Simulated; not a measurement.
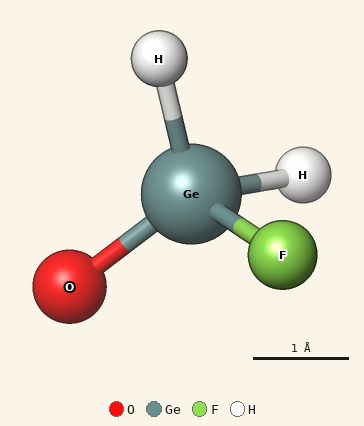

Fig. 1: The input geometry (ball-and-stick view, seen at a tilt). Sticks mark near contacts.

# Single-point calculation, with input and output: GeH$_{2}$OF (charge −1)

GeH$_{2}$OF, charge −1, SMILES [O-][GeH2][F], computed with RKS r2SCAN-D4/def2-TZVPPD.

The geometry is a minimum found at another level. The geometry comes from this level: PBE0-D4/def2-TZVPD.

### Input
```yaml
crystal:
  periodic: [false, false, false]
  atoms:
    - {symbol: O, position_ang: [-0.626561, 0.051914, 1.670568]}
    - {symbol: Ge, position_ang: [0.026468, -0.047261, 0.130933]}
    - {symbol: F, position_ang: [-0.896047, 0.861869, -1.131163]}
    - {symbol: H, position_ang: [0.049934, -1.460741, -0.565070]}
    - {symbol: H, position_ang: [1.446195, 0.594219, -0.105268]}
basis:
  gaussian: {orbitals: "def2-TZVPPD.json"}
total_charge: -1
hamiltonian: {xc: r2scan, dispersion: d4}
```

Launched with:
```bash
dft run in.yaml --threads 2 --pin off --events-out ev --progress --plain --max-ram 4352MiB
```

### What the program printed
```
Functional definition: r2SCAN
  name "r2SCAN"
  cite "Furness, Kaplan, Ning, Perdew & Sun, J. Phys. Chem. Lett. 11, 8208 (2020) doi:10.1021/acs.jpclett.0c02405"
  cite "Furness, Kaplan, Ning, Perdew & Sun, J. Phys. Chem. Lett. 11, 9248 (2020) doi:10.1021/acs.jpclett.0c03077"
  parent r2scan
  parameter k0 = 0.174
  parameter k1 = 0.065
  parameter a1 = 4.9479
  exchange = r2scan_x(k0 = k0, k1 = k1, a1 = a1)
  correlation = r2scan_c
872 factors; their error is unknown
mean field evaluation 1: about -61312.9600 eV, gradient 4.9e1 eV
mean field evaluation 2: about -61258.2762 eV, gradient 1.6e2 eV
mean field evaluation 4: about -61316.7227 eV, gradient 1.1e1 eV
mean field evaluation 8: about -61316.8994 eV, gradient 3.5e-2 eV
mean field evaluation 16: about -61316.8962 eV, gradient 1.9e-5 eV
mean field -61316.89615126 eV, -2253.3543714737 hartree, gradient 1.9e-5 eV, S^2 0.000000; 0 other end points of the search recorded, 0 dependent functions left out
reference -61316.89616615 eV, -2253.3543720210 hartree; 26, 26 occupied and 142, 142 virtual orbitals, 872 factors
Total energy: -61316.91553101 eV, -2253.3550836664 hartree
```

### Summary

| quantity | value |
| --- | --- |
| outcome | converged |
| total energy | −61316.9155 eV |
| mean-field energy | −61316.8962 eV |
| dispersion energy | −0.0194 eV |
| SCF solution under orbital rotations | stable |
| hardware | 2 threads of Intel Xeon @ 2.50GHz, 11 GiB of memory available, shared host |
| wall time | 2.9 s (CPU time 5.2 s) |
| peak memory | 0.2 GiB |
